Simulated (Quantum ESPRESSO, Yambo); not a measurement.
Related calculations, starting from NbInO4 (P2/c).

```
Nb In O
1.0
     4.83550    0.00000    0.00000
     0.00000    5.77090    0.00000
    -0.10144    0.00000    5.14300
Nb In O
2 2 8
Direct
  0.00000 0.17474 0.25000
  0.00000 0.82526 0.75000
  0.50000 0.67878 0.25000
  0.50000 0.32122 0.75000
  0.26112 0.62117 0.90081
  0.73888 0.62117 0.59919
  0.73888 0.37883 0.09919
  0.26112 0.37883 0.40081
  0.21279 0.89587 0.43605
  0.78721 0.89587 0.06395
  0.78721 0.10413 0.56395
  0.21279 0.10413 0.93605
```

Geometry: measured (diffraction); atoms relaxed with LDA. The runs that relaxed it are not among those shown.

G0W0 on LDA (4×2×2 mesh, Godby-Needs plasmon pole) with the bands raised and the other setting held. Program: Yambo 5.3.0.

```csv
run,1000 / bands,G0W0 gap (eV)
"336 bands, screening to 88.4 eV",2.976,4.927
"257 bands, screening to 88.4 eV",3.891,4.977
"187 bands, screening to 88.4 eV",5.348,5.076
"128 bands, screening to 88.4 eV",7.812,5.255
"74 bands, screening to 88.4 eV",13.51,5.861
```

Fit the values against 1000 / bands by a straight line and predict the withheld run, 92 bands, screening to 88.4 eV (1000 / bands = 10.87). How good is the prediction?

Least squares: the means are x = 6.708 and y = 5.219 eV; Σ(x − x̄)(y − ȳ) = 6.373 and Σ(x − x̄)² = 71.25, so the slope is 0.08945.

G0W0: 4.619 +0.0894 x eV, with an r.m.s. residual of 0.038 eV. It predicts 5.592 eV; the run gave 5.506 eV, a miss of −0.086 eV, 9 % of the range of the series. The form holds roughly.

With all rows in place the slope between neighbours lies between +0.055 and +0.1343, so the series is no line and its intercept is not to be trusted; the two rows nearest to it give 4.763 eV.

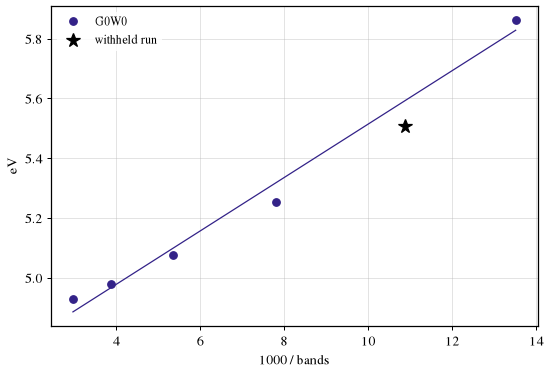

The fit and the withheld run.

Bands and cutoff are coupled, so one setting never gives the basis limit.

Limits: not at the basis limit; no spin-orbit coupling; coarse k mesh.

Wall times in the study that this comes from, which may hold more runs than are used here (LDA, NbInO4, 12 atoms, cutoff 80 Ry), on shared hosts:

| program | run | k-mesh | bands | hardware | runs | wall time |
| --- | --- | --- | --- | --- | --- | --- |
| Quantum ESPRESSO's pw.x | SCF | 4×4×4 | – | 8 MPI ranks of Arm Neoverse V2 | 1 | 1.7 min |
| Quantum ESPRESSO's pw.x | bands at fixed density | – | – | 8 MPI ranks of Arm Neoverse V2 | 1 | 38 s |
| Quantum ESPRESSO's pw.x | states at fixed density | 2×1×1 to 6×4×6 | 128 to 336 | 8 MPI ranks of Arm Neoverse V2 | 5 | 6.9 s to 2 min each |

Each time is that of one step. Some steps read the files of earlier runs, which need not all be listed here.

[Paths, hosts, dates, memory and timing lines, banners, echoed tables and standing remarks are left out of the program output.]

[Logs are printed without paths, hosts, clocks, repeated set-up lines and the standing remarks that a program may print on its own settings, such as how far it seeks lower states.]

[Runs of the session that timed out or met a known fault of the program may be left out.]

[Hosts, paths, dates, database ids (printed as entryN), source tags and the programs' standing remarks are cut or masked in the printed files.]

[This study's Quantum ESPRESSO runs used version 7.5.]
